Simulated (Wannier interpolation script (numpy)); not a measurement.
# The intrinsic spin Hall effect of MoSi₂

MoSi₂ (space group I4/mmm, No. 139), a = 3.200 Å and c = 7.861 Å. Bands with spin–orbit coupling from PBE in Quantum ESPRESSO were turned into Wannier functions on 6 × 6 × 6 k-points and interpolated to 78 × 78 × 78 for the sum, with Fermi occupations at 300 K. The component σ^z_xy gives the flow along x of spin along z when the field points along y; the unit is (ħ/e) S/cm, and numbers given in ħ/2e are twice as large. Here x lies along a and z along c.

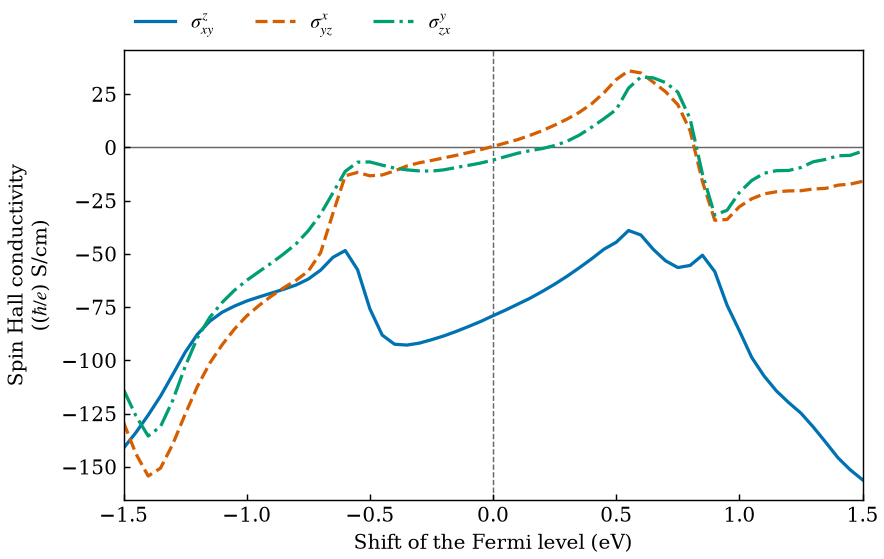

At the Fermi level the component σ^z_xy is −79 (ħ/e) S/cm. Within 0.1 eV to either side it lies between −84 and −74 (ħ/e) S/cm. σ^z_xy keeps its sign over the range shown. σ^z_xy lies farthest from zero at +1.50 eV, the edge of the range, with −156 (ħ/e) S/cm. The unnamed code, with its own potentials, gives −80 (ħ/e) S/cm for the same cell (σ^z_xy). Small kinks in the curve can come from the finite mesh. The other components shown are σ^x_yz = 0 and σ^y_zx = −6 (ħ/e) S/cm at the Fermi level, so the response depends on how spin and current lie to the crystal axes. The horizontal axis shifts the Fermi level through fixed bands, a rough stand-in for doping or alloying. Impurity scattering (skew scattering, side jump) isn't included.

Values given without a source come from calculations.

Measured cost of this study's runs, whether or not they are used above (PBE, spin-orbit, Si2Mo, 3 atoms, cutoff 925.2 eV), on shared hosts:

| program | run | k-mesh | hardware | wall time |
| --- | --- | --- | --- | --- |
| Quantum ESPRESSO's pw.x | SCF | 9×9×9 | 4 MPI ranks of Intel Xeon at 2.70GHz | 2.1 min |
| Quantum ESPRESSO's pw.x | states at fixed density | 6×6×6 | 4 MPI ranks of Intel Xeon at 2.70GHz | 10 min |
| Wannier interpolation script | sums over meshes up to 78×78×78 | 6×6×6 | 4 threads of Intel Xeon at 2.70GHz | 2 min |

Each time is that of one step. Some steps read the files of earlier runs, which need not all be listed here.
